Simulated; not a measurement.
Run report: CH$_{4}$Si, single-point calculation

The run: single-point calculation of CH$_{4}$Si. Method and program: RKS SPW92 (LDA)/def2-TZVPP.

The geometry comes from this level: PBE0-D4/def2-TZVP.

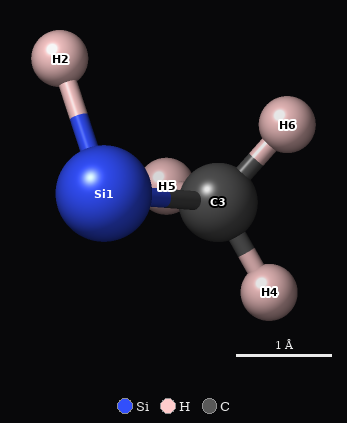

**Figure 1.** The structure as given in the input (ball-and-stick view, seen at a tilt; atoms are numbered from 1 in the order of the input). Bond lengths as drawn: C–H 1.09 to 1.10 Å, C–Si 1.89 Å and H–Si 1.53 Å.

Input:
```yaml
crystal:
  periodic: [false, false, false]
  atoms:
    - {symbol: Si, position_ang: [-1.283411, 0.535072, 0.469459]}
    - {symbol: H, position_ang: [-0.353861, 1.737475, 0.652306]}
    - {symbol: C, position_ang: [-1.135556, 0.530718, -1.417080]}
    - {symbol: H, position_ang: [-1.714533, -0.256107, -1.901989]}
    - {symbol: H, position_ang: [-1.453128, 1.504138, -1.812611]}
    - {symbol: H, position_ang: [-0.081064, 0.427357, -1.703630]}
basis:
  gaussian: {orbitals: def2-TZVPP}
hamiltonian: {xc: lda}
```

Run as:
```bash
dft run in.yaml --threads 4 --pin off --events-out ev --progress --plain --max-ram 9574MiB
```

The program's output:
```
Functional definition: SPW92
  name "SPW92"
  cite "Dirac, Proc. Camb. Phil. Soc. 26, 376 (1930) doi:10.1017/S0305004100016108"
  cite "Slater, Phys. Rev. 81, 385 (1951) doi:10.1103/PhysRev.81.385"
  cite "Perdew & Wang, Phys. Rev. B 45, 13244 (1992) doi:10.1103/PhysRevB.45.13244"
  exchange = slater_x
  correlation = pw_c
704 factors; their error is unknown
mean field evaluation 1: about -8926.1165 eV, gradient 6.6e1 eV
mean field evaluation 2: about -8899.0961 eV, gradient 1.0e2 eV
mean field evaluation 4: about -8936.0398 eV, gradient 5.9e0 eV
mean field evaluation 8: about -8936.1534 eV, gradient 4.7e-2 eV
mean field evaluation 16: about -8936.1303 eV, gradient 1.2e-4 eV
mean field -8936.13025381 eV, -328.3967297008 hartree, gradient 1.0e-5 eV, S^2 0.000000; 0 other end points of the search recorded, 0 dependent functions left out
reference -8936.13028547 eV, -328.3967308643 hartree; 12, 12 occupied and 117, 117 virtual orbitals, 704 factors
Total energy: -8936.13028547 eV, -328.3967308643 hartree
```

Key numbers:

```csv
quantity,value
outcome,converged
total energy,−8936.1303 eV
SCF solution under orbital rotations,stable
hardware,"4 threads of Arm Neoverse V1, 23 GiB of memory available, shared host"
peak memory,0.48 GiB
```

The run behind this (6 atoms in its input) took 0.35 s of wall time on 4 threads of Arm Neoverse V1. The machine was shared, so the time is rough. The program was a development build.
